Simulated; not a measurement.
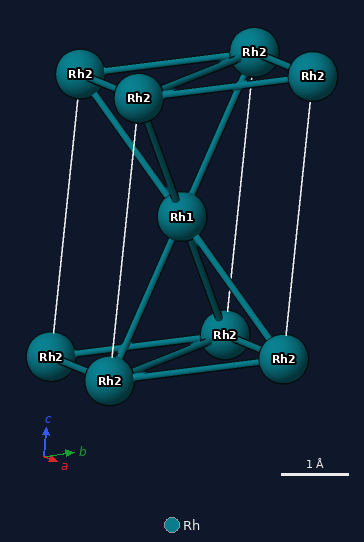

Figure 1. The structure (ball-and-stick view of the cell of the calculation, seen slightly off an axis; atoms are numbered from 1 in the order of the input). An atom can appear more than once, as a periodic image. Near neighbours in the periodic cell (some may lie outside the picture): Rh has 12 Rh at 2.71 Å.

## Single-point calculation of Rh

- system: Rh (2 atoms in the cell)
- method: DFT PBE, scalar-relativistic, plane waves, PAW, PAW set soft_1, no spin polarisation

The structure derives from an entry of the Crystallography Open Database. Figures and captions count atoms from 1; the log counts them from 0 in places.

### The input
```yaml
crystal:
  lattice:
    - [0.0, -1.9150524221, -1.9150524221]
    - [-1.9150524221, 0.0, -1.9150524221]
    - [1.9150524221, 1.9150524221, -3.8301048443]
  atoms:
    - { symbol: Rh, position: [0.5, 0.5, 0.5] }
    - { symbol: Rh, position: [0.0, 0.0, 0.0] }
basis:
  ecutwfc: 420
kpoints:
  mp_grid: { grid: [21, 21, 20] }
hamiltonian:
  xc: pbe
  pseudopotentials: { kind: paw, paw: { folder: soft_1 } }
scf:
  occupations: { method: gaussian, width: 0.15 }
output:
  forces: true
  stress: true
  eigenvalues: true
  write_density: true
  write_potential: true
  elf: true
  volumetric_format: npy
```

Machine: 2 threads of Intel Xeon @ 2.50GHz (Skylake/Cascade Lake), 189 GiB of memory available, shared host.

Launched with:
```bash
dft run input.yaml --threads 2 --pin off --max-ram 4096MiB --backend cpu --events-out ev --progress --plain --runs-dir out
```

### Output
```
Warning: crystal.symmetry: narrowed to the stabiliser of the k-point mesh — unitary ops 24 → 8; excluded 16 operations that carry a point of the 21×21×20 mesh (shift [0, 0, 0]) off the mesh (the run samples exactly the mesh kpoints.mp_grid names, as under crystal.symmetry.detect: false, and its converged state has the mesh's symmetry, not the crystal's; ε∞, the Born charges and the force constants of a linear response (`dielectric:` by the response, `phonons.method: dfpt`) are averaged over those of the crystal's operations that the state keeps within a tolerance, where `mesh_tensors`, `unaveraged_element` or `gamma_mean_max_change_ev_ang2` stands beside them; a row that `dielectric.field_direction` solves alone is averaged likewise, with nothing beside; a Γ-centred mesh of equal divisions is mapped onto itself by every operation and keeps the whole group, as does a half-shifted one under kpoints.further_shifts: images)
Engine: dft, x86_64-unknown-linux-gnu
Pseudopotentials: kind: paw
Pseudopotential: Rh, paw, valence charge 17, recommended cutoff 420 eV (normal), [file]
Functional definition: PBE
  parameter kappa = 0.804
  parameter beta = 0.06672455060314922
  exchange = pbe_x(kappa = kappa, mu = beta*pi^2/3)
  correlation = pbe_c(beta = beta)
Crystal: 2 atoms, lattice volume = 28.093 Å³
Basis set: ecut = 420 eV, 555 PW (Γ), exchange–correlation on 40×40×64 points (8 copies of the dense FFT grid, shifted against one another)
Bands: 21, of which v1, the nominal top of the filled ones, is band 17 counted from 1 (16 counted from 0)
Symmetry: 8 space group operations
k-points: 2321 of 8820
Non-local potential: Rh, projectors of the file, l = 0: 3, l = 1: 2, l = 2: 2, l = 3: 1
PAW form: soft (Blöchl's): semilocal exchange-correlation on the pseudo side does not see the compensation charge
PAW one-centre angular grid: Rh, 590 points (default); XC on 64 Gauss nodes
Initial density: superposition of atomic densities (chi_scale 0.1, normalization cell)
Initial wavefunctions: pseudopotential atomic-orbital guess
Functional: x = pbe(κ = 0.804, μ = 0.2195149727645171), c = pbe(β = 0.06672455060314922)
SCF iter   1: F=—  HF=-12806.838862 eV  |F-HF|=—  |Δ(HF+E_count)|=         —  Δρ=1.10e-1  dr2=3.20e0  ethr=3.10e-3  ⟨swp⟩=4.4  Hψ=181211  notcnv=0
preconditioner: auto → none  [metal: Δε(μ)=0.000 eV  Ē_g=7.382 eV  σ=0.150 eV  W_gap=0.00  n_scr=8 (ndim 8)  ℏωp=29.7 eV  f_vac=0.000  D(μ)=2.31/eV (n_scr^D=28)  sad-step TF]
SCF iter   2: F=—  HF=-12806.135483 eV  |F-HF|=—  |Δ(HF+E_count)|=   7.03e-1  Δρ=5.81e-2  dr2=8.97e-1  ethr=3.10e-3  ⟨swp⟩=2.5  Hψ=95074  notcnv=0  defer=5
SCF iter   3: F=—  HF=-12805.888118 eV  |F-HF|=—  |Δ(HF+E_count)|=   2.47e-1  Δρ=4.22e-3  dr2=2.98e-3  ethr=2.64e-3  ⟨swp⟩=2.0  Hψ=77797  notcnv=0  defer=5
SCF iter   4: F=—  HF=-12805.888348 eV  |F-HF|=—  |Δ(HF+E_count)|=   2.30e-4  Δρ=3.57e-4  dr2=7.85e-6  ethr=8.76e-6  ⟨swp⟩=2.4  Hψ=102957  notcnv=0  defer=3
SCF iter   5: F=—  HF=-12805.888365 eV  |F-HF|=—  |Δ(HF+E_count)|=   1.68e-5  Δρ=1.44e-4  dr2=3.06e-6  ethr=2.31e-8  ⟨swp⟩=2.0  Hψ=88637  notcnv=0  defer=3
SCF iter   6: F=-12805.888364 eV  HF=-12805.888364 eV  |F-HF|=4.62e-8  |Δ(HF+E_count)|=   1.06e-6  Δρ=2.48e-5  dr2=8.26e-8  ethr=2.94e-10  ⟨swp⟩=5.3  Hψ=305468  notcnv=0
the search or the solves at the SCF's close seem to have found levels that the self-consistency loop had missed (the run counts 8). By its estimate they hold under 1e-12 electrons; where the run keeps them, the occupations were computed again with them
SCF 1 converged in 6 iterations: F = -12805.888364 eV  dr2 = 8.26e-8
  greatest PAW one-centre occupation: 1.000 electrons in one spin orbital (limit 2), on the Rh atom at site 1 (counted from 0), in its partial waves of l = 0
SCF converged after 6 iterations
Free energy (F): -12805.888364 eV
Harris-Foulkes:  -12805.888364 eV  (|F-HF|=4.62e-8)
Internal energy: -12805.858178 eV  (E = F + TS)
E sigma→0 (E₀):  -12805.873271 eV
Entropy (-TS):   -0.030186 eV (-15.093 meV/atom)
Fermi energy:    21.802524 eV
--- Per-component energies (eV) ---
  E_band       = -187.700606
  E_kinetic    = 1073.457303
  E_local      = -2994.667436  (includes V_loc(G=0)·N_el)
  E_nonlocal   = 596.177324
  E_hartree    = 1110.504723
  E_xc         = -403.348053
  E_vxc        = -506.138292  (∫ρ·V_xc dr)
  E_paw        = -7206.423651  (= ΣΔE_a)
  E_vpaw       = -577.526331  (= ΣTr[D̂ρ^β])
  E_aug_tail   = 0.000351  (compensation charges beyond the density's cutoff)
  E_ewald      = -4981.558739
  E_smearing   = -0.030186  (= −TS)
  E_closure    = -0.000000  (closes the sum)
  Σ components = -12805.888364   (vs F -12805.888364, Δ=0.00e0)
--- Forces (eV/Å), atoms counted from 1 ---
  atom   1  Rh     0.00000000     0.00000000     0.00000000
  atom   2  Rh     0.00000000     0.00000000     0.00000000
  max |Σ_I F_I| component: 7.89e-31 eV/Å
--- Stress (GPa, compression-positive) ---
        0.076481      -0.010692       0.003691
       -0.010692       0.076481       0.003691
        0.003691       0.003691       0.076420
  P = ⅓ Tr σ = 0.0765 GPa (0.765 kbar)
--- Band table (eV; the first three rows and the last of 2321) ---
  k-point 0: bands = ["-57.0169", "-56.9141", "-25.1883", "-24.6016", "-24.6016", "-24.5070", "-24.5070", "-24.5068", "14.0064", "15.8602", "18.7499", "18.7499", "18.8237", "18.8237", "18.8237", "20.8414", "20.8414", "22.3528", "22.3528", "22.5582", "30.2295"]
  k-point 1: bands = ["-57.0163", "-56.9147", "-25.1842", "-24.6010", "-24.6010", "-24.5111", "-24.5076", "-24.5076", "14.0312", "15.8660", "18.7565", "18.7566", "18.8126", "18.8335", "18.8336", "20.8358", "20.8358", "22.3316", "22.3316", "22.4572", "30.3562"]
  k-point 2: bands = ["-57.0145", "-56.9166", "-25.1721", "-24.5993", "-24.5993", "-24.5239", "-24.5093", "-24.5093", "14.1051", "15.8830", "18.7761", "18.7761", "18.7803", "18.8625", "18.8625", "20.8199", "20.8199", "22.1748", "22.2691", "22.2691", "30.7153"]
  k-point 2320: bands = ["-56.8969", "-56.8969", "-25.0692", "-25.0692", "-24.7853", "-24.7853", "-24.6816", "-24.6816", "16.6887", "16.6887", "17.5493", "17.5493", "19.2142", "19.2142", "20.3991", "20.3991", "22.4004", "22.4004", "26.1374", "26.1374", "31.7145"]
```

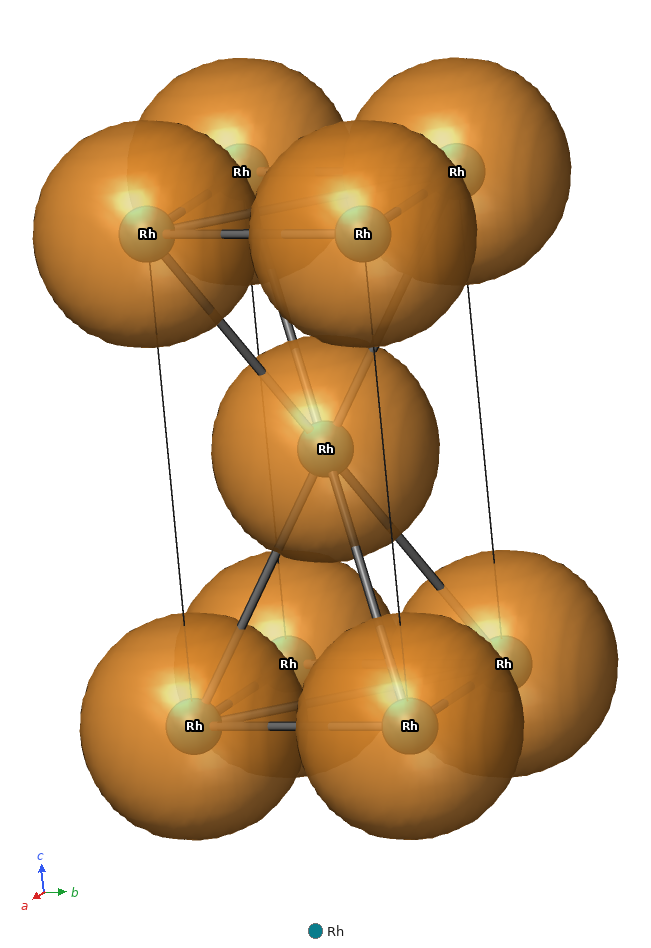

Figure 2. Isosurface of the valence pseudo-density at 0.8 e/Å³ (orange), seen slightly off an axis. Sticks mark near contacts. The outline is the calculation cell. At this value the density breaks into separate islands; it holds about 80 % of the electrons treated as valence (semicore included). It is pinched off along the Rh–Rh (2.71 Å) contacts. On the grid the lowest density along these lines, outside the cores, is 0.34 e/Å³ (Rh–Rh, 2.71 Å). Core electrons are frozen (PAW), so the fields are smoothed inside the atomic spheres.

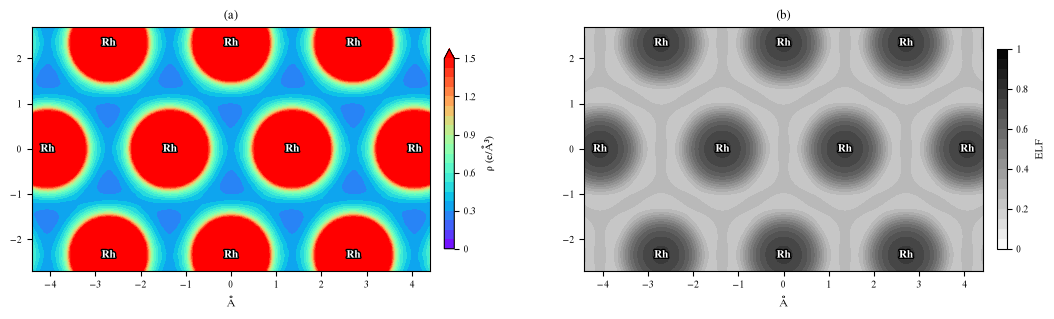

Figure 3. (a) valence charge density (pseudo); (b) ELF on the (001) plane of the calculation cell. The section cuts through Rh sites. Rh–Rh (2.71 Å): ρ is about 0.34 e/Å³ halfway; the ELF is about 0.25 at the midpoint (no shared electron pair). Away from the nuclei the density in this plane falls to 0.27 e/Å³ at its lowest. The strong features right at Rh lie inside the PAW spheres (semicore, d or f shells) and say nothing about bonding.

### Summary

- outcome: converged
- space group (tolerance 0.01 Å): Fm-3m (225)
- electrons treated: 34
- free energy: −12805.8884 eV
- Fermi energy: 21.803 eV
- gap on the k-point mesh: none (metallic)
- pressure: 0.08 GPa
- largest force (length of the vector): under 0.001 eV/Å
- wall time: 86 s (CPU time 2.7 min)
- peak memory: 1.2 GiB

### Remarks

The program warns: the k-point mesh lowers the symmetry that the run can use.
